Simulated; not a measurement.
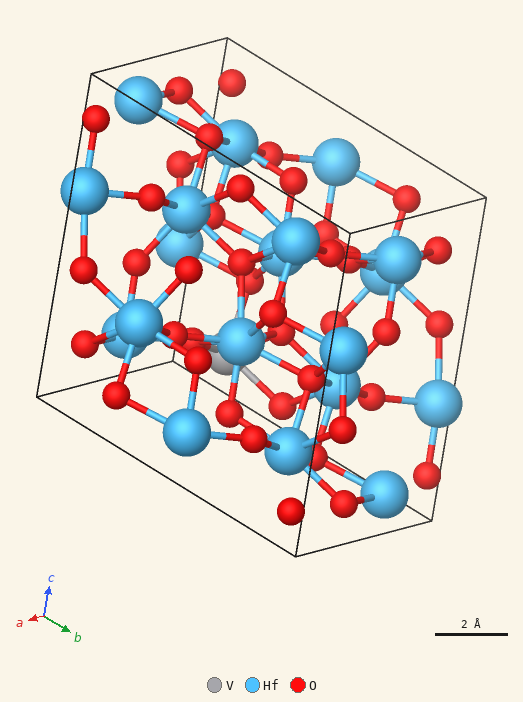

The structure (ball-and-stick view of the cell of the calculation, seen slightly off an axis). An atom can appear more than once, as a periodic image.

## Run report: Hf₁₅VO₃₂ (charge +1), field-gradient calculation (part 1 of 3)

System: Hf₁₅VO₃₂ (defect cell, 48 atoms in the cell, total charge +1).
Method: DFT, PBE, plane waves, PAW, Ueff = 6 eV on Hf d, no spin polarisation.

The structure derives from an entry of the Crystallography Open Database.

The input
```yaml
crystal:
  lattice:
    - [-5.9766630598, 5.1857, 5.2138671406]
    - [4.2593369402, -5.1857, 5.2138671406]
    - [5.9766630598, 5.1857, -5.2138671406]
  atoms:
    - { symbol: V, position: [0.12385, 0.24175, 0.1576] }
    - { symbol: Hf, position: [0.62385, 0.74175, 0.1576] }
    - { symbol: Hf, position: [0.62385, 0.24175, 0.6576] }
    - { symbol: Hf, position: [0.12385, 0.74175, 0.6576] }
    - { symbol: Hf, position: [0.41585, 0.50825, 0.6321] }
    - { symbol: Hf, position: [0.91585, 0.00825, 0.6321] }
    - { symbol: Hf, position: [0.91585, 0.50825, 0.1321] }
    - { symbol: Hf, position: [0.41585, 0.00825, 0.1321] }
    - { symbol: Hf, position: [0.87615, 0.75825, 0.8424] }
    - { symbol: Hf, position: [0.37615, 0.25825, 0.8424] }
    - { symbol: Hf, position: [0.37615, 0.75825, 0.3424] }
    - { symbol: Hf, position: [0.87615, 0.25825, 0.3424] }
    - { symbol: Hf, position: [0.58415, 0.49175, 0.3679] }
    - { symbol: Hf, position: [0.08415, 0.99175, 0.3679] }
    - { symbol: Hf, position: [0.08415, 0.49175, 0.8679] }
    - { symbol: Hf, position: [0.58415, 0.99175, 0.8679] }
    - { symbol: O, position: [0.6191, 0.4644, 0.6034] }
    - { symbol: O, position: [0.1191, 0.9644, 0.6034] }
    - { symbol: O, position: [0.1191, 0.4644, 0.1034] }
    - { symbol: O, position: [0.6191, 0.9644, 0.1034] }
    - { symbol: O, position: [0.139, 0.2856, 0.4047] }
    - { symbol: O, position: [0.639, 0.7856, 0.4047] }
    - { symbol: O, position: [0.639, 0.2856, 0.9047] }
    - { symbol: O, position: [0.139, 0.7856, 0.9047] }
    - { symbol: O, position: [0.3809, 0.5356, 0.3966] }
    - { symbol: O, position: [0.8809, 0.0356, 0.3966] }
    - { symbol: O, position: [0.8809, 0.5356, 0.8966] }
    - { symbol: O, position: [0.3809, 0.0356, 0.8966] }
    - { symbol: O, position: [0.861, 0.7144, 0.5953] }
    - { symbol: O, position: [0.361, 0.2144, 0.5953] }
    - { symbol: O, position: [0.361, 0.7144, 0.0953] }
    - { symbol: O, position: [0.861, 0.2144, 0.0953] }
    - { symbol: O, position: [0.33915, 0.21045, 0.2029] }
    - { symbol: O, position: [0.83915, 0.71045, 0.2029] }
    - { symbol: O, position: [0.83915, 0.21045, 0.7029] }
    - { symbol: O, position: [0.33915, 0.71045, 0.7029] }
    - { symbol: O, position: [0.49245, 0.53955, 0.8787] }
    - { symbol: O, position: [0.99245, 0.03955, 0.8787] }
    - { symbol: O, position: [0.99245, 0.53955, 0.3787] }
    - { symbol: O, position: [0.49245, 0.03955, 0.3787] }
    - { symbol: O, position: [0.66085, 0.78955, 0.7971] }
    - { symbol: O, position: [0.16085, 0.28955, 0.7971] }
    - { symbol: O, position: [0.16085, 0.78955, 0.2971] }
    - { symbol: O, position: [0.66085, 0.28955, 0.2971] }
    - { symbol: O, position: [0.50755, 0.46045, 0.1213] }
    - { symbol: O, position: [0.00755, 0.96045, 0.1213] }
    - { symbol: O, position: [0.00755, 0.46045, 0.6213] }
    - { symbol: O, position: [0.50755, 0.96045, 0.6213] }
total_charge: 1
kpoints:
  mp_grid: { grid: [3, 3, 3] }
scf:
  occupations: { method: fermi_dirac, width: 0.01 }
hamiltonian:
  xc: pbe
  pseudopotentials: { kind: paw }
  hubbard: { sites: [{ species: Hf, l: d, u_eff: 6.0 }], double_counting: amf }
output:
  forces: true
  stress: true
  populations: true
  efg:
    quadrupole_moments_barn: { V: -0.052, Hf: 3.365, O: -0.02558 }
    contact_densities: true
```

Launched with:
```bash
dft run input.yaml --threads 4 --pin off --max-ram 10240MiB --backend cpu --events-out ev --progress --plain --runs-dir out
```

What the program printed
```
V: projections on atomic orbitals take those of the free atom [Ne] 3s2 3p6 3d3 4s2, of charge +0.00 (hamiltonian.pseudopotentials.projection_atoms); the dataset's partial waves leave at most 5.8e-7 of an orbital's norm unspanned inside its sphere
Hf: projections on atomic orbitals take those of the free atom [Kr 4d10] 4f14 5s2 5p6 5d2 6s2, of charge +0.00 (hamiltonian.pseudopotentials.projection_atoms); the dataset's partial waves leave at most 4.9e-5 of an orbital's norm unspanned inside its sphere
O: projections on atomic orbitals take those of the free atom [He] 2s2 2p4, of charge +0.00 (hamiltonian.pseudopotentials.projection_atoms); the dataset's partial waves leave at most 1.9e-8 of an orbital's norm unspanned inside its sphere
Hf: output.efg is read without spin–orbit coupling, which moves field gradients at and beside such atoms by some per cent and up to a factor of two; PAW files take it under magnetization.noncollinear and magnetization.spin_orbit
Engine: dft, x86_64-unknown-linux-gnu
Pseudopotentials: kind: paw
Pseudopotential: V, paw, valence charge 13, recommended cutoff 420 eV (normal), V.paw
Pseudopotential: Hf, paw, valence charge 26, recommended cutoff 420 eV (normal), Hf.paw
Pseudopotential: O, paw, valence charge 6, recommended cutoff 420 eV (normal), O.paw
Functional definition: PBE
  parameter kappa = 0.804
  parameter beta = 0.06672455060314922
  exchange = pbe_x(kappa = kappa, mu = beta*pi^2/3)
  correlation = pbe_c(beta = beta)
Crystal: 48 atoms, lattice volume = 553.513 Å³
Basis set: ecut = 420 eV, 10821 PW (Γ), exchange–correlation on 128×120×128 points (8 copies of the dense FFT grid, shifted against one another)
Bands: 357, of which v1, the nominal top of the filled ones, is band 297 counted from 1 (296 counted from 0)
Symmetry: 1 space group operations
Space group: P1 (ITA 1), of the structure as read, at distance tolerance 8.2e-5 Å
k-points: 14 of 27 (time reversal used)
Non-local potential: V, projectors of the file, l = 0: 3, l = 1: 2, l = 2: 3, l = 3: 1
Non-local potential: Hf, projectors of the file, l = 0: 3, l = 1: 2, l = 2: 2, l = 3: 3
Non-local potential: O, projectors of the file, l = 0: 2, l = 1: 2, l = 2: 1
PAW form: soft (Blöchl's): semilocal exchange-correlation on the pseudo side does not see the compensation charge
PAW one-centre angular grid: V, 590 points (default); XC on 64 Gauss nodes
PAW one-centre angular grid: Hf, 590 points (default); XC on 64 Gauss nodes
PAW one-centre angular grid: O, 110 points (default); XC on 64 Gauss nodes
Initial density: superposition of atomic densities (chi_scale 0.1, normalization cell, long waves of neutral atoms scaled as one to the charged cell's electrons under a Hubbard term (reshape's long-wave potential 0.25 eV rms, cloud 2.41 Å wide))
Initial wavefunctions: pseudopotential atomic-orbital guess
Functional: x = pbe(κ = 0.804, μ = 0.2195149727645171), c = pbe(β = 0.06672455060314922)
SCF iter   1: F=—  HF=-257005.525529 eV  |F-HF|=—  |Δ(HF+E_count)|=         —  Δρ=1.00e-1  dr2=7.50e1  ethr=3.10e-3  ⟨swp⟩=5.0  Hψ=14728  notcnv=0  defer=457
preconditioner: auto → Resta (q_TF=auto, 2.761 Å⁻¹)  ε∞=4.9  [insulator: Δε(μ)=2.805 eV  Ē_g=18.889 eV  σ=0.010 eV  W_gap=1.00  n_scr=202 (ndim 8)  ℏωp=37.4 eV  f_vac=0.007  D(μ)=0.00/eV (n_scr^D=0)  ε∞_Penn≈4.9]
SCF iter   2: F=—  HF=-256996.871639 eV  |F-HF|=—  |Δ(HF+E_count)|=    8.65e0  Δρ=1.53e-1  dr2=1.86e2  ethr=3.10e-3  ⟨swp⟩=3.6  Hψ=10067  notcnv=0  defer=770  recentre
SCF iter   3: F=—  HF=-256998.062935 eV  |F-HF|=—  |Δ(HF+E_count)|=    1.19e0  Δρ=7.75e-2  dr2=5.07e1  ethr=3.10e-3  ⟨swp⟩=4.4  Hψ=12917  notcnv=0  defer=723
SCF iter   4: F=—  HF=-256991.272839 eV  |F-HF|=—  |Δ(HF+E_count)|=    6.79e0  Δρ=5.09e-2  dr2=2.32e1  ethr=3.10e-3  ⟨swp⟩=4.3  Hψ=8795  notcnv=0  defer=755
SCF iter   5: F=—  HF=-256988.416192 eV  |F-HF|=—  |Δ(HF+E_count)|=    2.86e0  Δρ=2.83e-2  dr2=6.58e0  ethr=3.10e-3  ⟨swp⟩=3.0  Hψ=13085  notcnv=0  defer=762
SCF iter   6: F=—  HF=-256988.582245 eV  |F-HF|=—  |Δ(HF+E_count)|=   1.66e-1  Δρ=1.91e-2  dr2=2.58e0  ethr=1.11e-3  ⟨swp⟩=3.0  Hψ=8625  notcnv=0  defer=762
SCF iter   7: F=—  HF=-256988.420894 eV  |F-HF|=—  |Δ(HF+E_count)|=   1.61e-1  Δρ=1.40e-2  dr2=1.76e0  ethr=4.35e-4  ⟨swp⟩=2.0  Hψ=5816  notcnv=0  defer=762
SCF iter   8: F=—  HF=-256988.319070 eV  |F-HF|=—  |Δ(HF+E_count)|=   1.02e-1  Δρ=8.72e-3  dr2=6.77e-1  ethr=2.96e-4  ⟨swp⟩=2.0  Hψ=4306  notcnv=0  defer=762
SCF iter   9: F=—  HF=-256988.271463 eV  |F-HF|=—  |Δ(HF+E_count)|=   4.76e-2  Δρ=1.21e-3  dr2=1.02e-2  ethr=1.14e-4  ⟨swp⟩=2.0  Hψ=4307  notcnv=0  defer=762
SCF iter  10: F=—  HF=-256988.271990 eV  |F-HF|=—  |Δ(HF+E_count)|=   5.26e-4  Δρ=9.93e-4  dr2=8.59e-3  ethr=1.72e-6  ⟨swp⟩=2.1  Hψ=8474  notcnv=0  defer=762
SCF iter  11: F=—  HF=-256988.272136 eV  |F-HF|=—  |Δ(HF+E_count)|=   1.46e-4  Δρ=4.76e-4  dr2=1.47e-3  ethr=1.45e-6  ⟨swp⟩=2.0  Hψ=5205  notcnv=0  defer=762
SCF iter  12: F=—  HF=-256988.272044 eV  |F-HF|=—  |Δ(HF+E_count)|=   9.17e-5  Δρ=1.53e-4  dr2=1.79e-4  ethr=2.47e-7  ⟨swp⟩=2.0  Hψ=7215  notcnv=0  defer=762
SCF iter  13: F=—  HF=-256988.272080 eV  |F-HF|=—  |Δ(HF+E_count)|=   3.59e-5  Δρ=5.87e-5  dr2=2.57e-5  ethr=3.02e-8  ⟨swp⟩=2.1  Hψ=5438  notcnv=0  defer=762
SCF iter  14: F=—  HF=-256988.271427 eV  |F-HF|=—  |Δ(HF+E_count)|=   6.52e-4  Δρ=3.98e-5  dr2=1.17e-5  ethr=4.33e-9  ⟨swp⟩=2.0  Hψ=8789  notcnv=0  defer=762
SCF iter  15: F=—  HF=-256988.271428 eV  |F-HF|=—  |Δ(HF+E_count)|=   9.58e-7  Δρ=1.74e-5  dr2=1.60e-6  ethr=1.96e-9  ⟨swp⟩=2.0  Hψ=6629  notcnv=0  defer=762
SCF iter  16: F=—  HF=-256988.271429 eV  |F-HF|=—  |Δ(HF+E_count)|=   1.23e-7  Δρ=4.70e-6  dr2=1.31e-7  ethr=2.69e-10  ⟨swp⟩=2.0  Hψ=7449  notcnv=0  defer=762
SCF iter  17: F=-256988.271429 eV  HF=-256988.271429 eV  |F-HF|=2.42e-8  |Δ(HF+E_count)|=   9.50e-8  Δρ=2.78e-6  dr2=5.00e-8  ethr=1.68e-11  ⟨swp⟩=11.9  Hψ=22857  notcnv=0
SCF 1 converged in 17 iterations: F = -256988.271429 eV  dr2 = 5.00e-8
  greatest PAW one-centre occupation: 1.000 electrons in one spin orbital (limit 2), on the V atom at site 0 (counted from 0), in its partial waves of l = 0
```

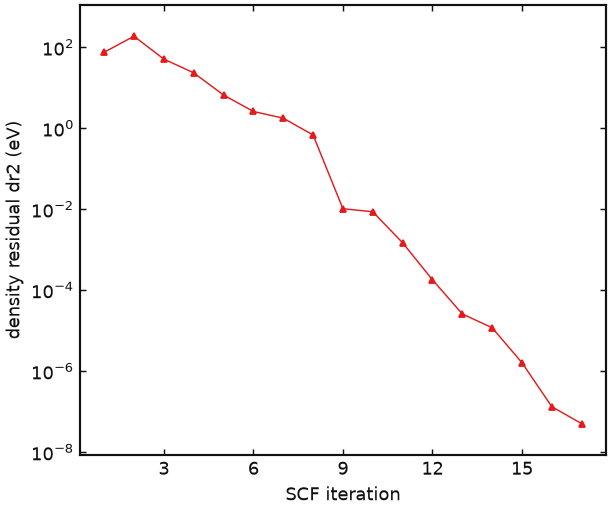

Convergence of the self-consistent field: density residual dr2 against the SCF iteration. The residual comes down, with one marked jump up, by a factor of about 2.5, at step 2.

```
SCF converged after 17 iterations
Free energy (F): -256988.271429 eV
Harris-Foulkes:  -256988.271429 eV  (|F-HF|=2.42e-8)
Internal energy: -256988.271429 eV  (E = F + TS)
E sigma→0 (E₀):  -256988.271429 eV
Fermi energy:    13.982652 eV
--- Per-component energies (eV) ---
  E_band       = -313.772196
  E_kinetic    = 12245.503014
  E_local      = -95290.849535  (includes V_loc(G=0)·N_el)
  E_nonlocal   = -17160.643255
  E_hartree    = 43507.203492
  E_xc         = -6983.625488
  E_vxc        = -7160.734714  (∫ρ·V_xc dr)
  E_hubbard    = -1.194844  (on-site DFT+U / exact-exchange correction)
  E_vhub       = -2.389694  (the Hubbard potential's part of the band-sum identity)
  E_paw        = -110074.806544  (= ΣΔE_a)
  E_vpaw       = 20040.842356  (= ΣTr[D̂ρ^β])
  E_aug_tail   = 0.079432  (compensation charges beyond the density's cutoff)
  E_ewald      = -83229.937700
  E_smearing   = -0.000000  (= −TS)
  E_closure    = -0.000000  (closes the sum)
  E_deformation_potential = 22.917803  (in the stress; not in F)
  Σ components = -256988.271429   (vs F -256988.271429, Δ=0.00e0)
DFT+U double counting: amf (around mean field; hamiltonian.hubbard.double_counting)
--- Forces (eV/Å), atoms counted from 1 ---
  atom   1  V     -0.97765054     0.73889921    -0.22619832
  atom   2  Hf     0.07546782    -0.19081565    -0.08672313
  atom   3  Hf     0.23371164    -0.01026210    -0.08555307
  atom   4  Hf     0.06923636    -0.03009579     0.14389897
  atom   5  Hf     0.12757004     0.37162386     0.01879080
  atom   6  Hf    -0.49127936    -0.65898581     0.52681097
  atom   7  Hf     0.12845214    -0.20286381    -0.27305906
  atom   8  Hf    -1.05962252     0.36657476    -0.18955658
  atom   9  Hf    -0.64763824     0.01169168    -0.44451679
  atom  10  Hf    -0.14966617     0.06889304     0.02362379
  atom  11  Hf     0.09720326     0.07010243     0.44567821
  atom  12  Hf     0.06559831    -0.06649282    -0.09960270
  atom  13  Hf     0.14799225     0.21982410     0.69300003
  atom  14  Hf     0.43608509     0.68730196    -0.32596934
  atom  15  Hf    -0.25011354    -0.17995122     0.19139698
  atom  16  Hf     0.11289561    -0.20241009    -0.19230339
  atom  17  O     -0.16014308    -0.18128208     0.02877222
  atom  18  O     -0.15339533    -0.14988935    -0.05375598
  atom  19  O     -0.85184646     1.48852531    -1.45909005
  atom  20  O     -0.06952522    -0.07901449    -0.00898543
  atom  21  O     -1.15932452    -1.02912533     0.76660177
  atom  22  O      0.23794158     0.00689773    -0.11035527
  atom  23  O      0.14213279     0.11310428     0.05882515
  atom  24  O      0.35232098    -0.11341389     0.07433398
  atom  25  O     -0.50291997    -0.57111790    -1.02786155
  atom  26  O      0.17260725     0.17385153     0.12515817
  atom  27  O      0.23445190     0.08907928     0.14577416
  atom  28  O      0.24248921     0.10163413    -0.03127430
  atom  29  O      0.16202746     0.07337193    -0.04086612
  atom  30  O     -0.16954340    -0.18009322    -0.06627797
  atom  31  O     -0.04500554     0.00826463    -0.12751574
  atom  32  O     -0.89056259     1.04156515     0.82334442
  atom  33  O      1.59127802    -2.30145880    -1.34462216
  atom  34  O     -0.48577306     0.21692091     0.09526040
  atom  35  O     -0.44266133     0.33934775    -0.13302890
  atom  36  O     -0.49345352     0.20893988    -0.08925118
  atom  37  O      0.34036955     0.11750604     0.17010114
  atom  38  O      2.85014500     1.80073956     0.42503503
  atom  39  O      0.29355044     0.12995141     0.04318219
  atom  40  O      0.37508793     0.02085608     0.13292716
  atom  41  O      0.27071220    -0.11683688     0.23390695
  atom  42  O      0.43333626    -0.24801855    -0.01914262
  atom  43  O      0.19689247    -0.25778152     0.12332331
  atom  44  O      0.55478594    -0.37991329    -0.02772223
  atom  45  O     -0.30028713    -0.03059187    -0.25179472
  atom  46  O      0.30729756    -0.94077215     1.71746952
  atom  47  O     -0.43172887    -0.12762719    -0.14763414
  atom  48  O     -0.51948178    -0.21668134    -0.14456315
  max |Σ_I F_I| component: 2.85e-5 eV/Å
--- Stress (GPa, compression-positive) ---
        4.202440       0.314097       0.236733
        0.314097       3.374274      -0.067926
        0.236733      -0.067926       4.645196
  P = ⅓ Tr σ = 4.0740 GPa (40.740 kbar)
```

Timing: the run behind this (48 atoms in its input) took 3.7 min of wall time on 4 threads of AMD EPYC 7B13 (Zen 3), with a peak memory of 5.8 GiB. The host was shared, so the time is rough. The program was a development build.
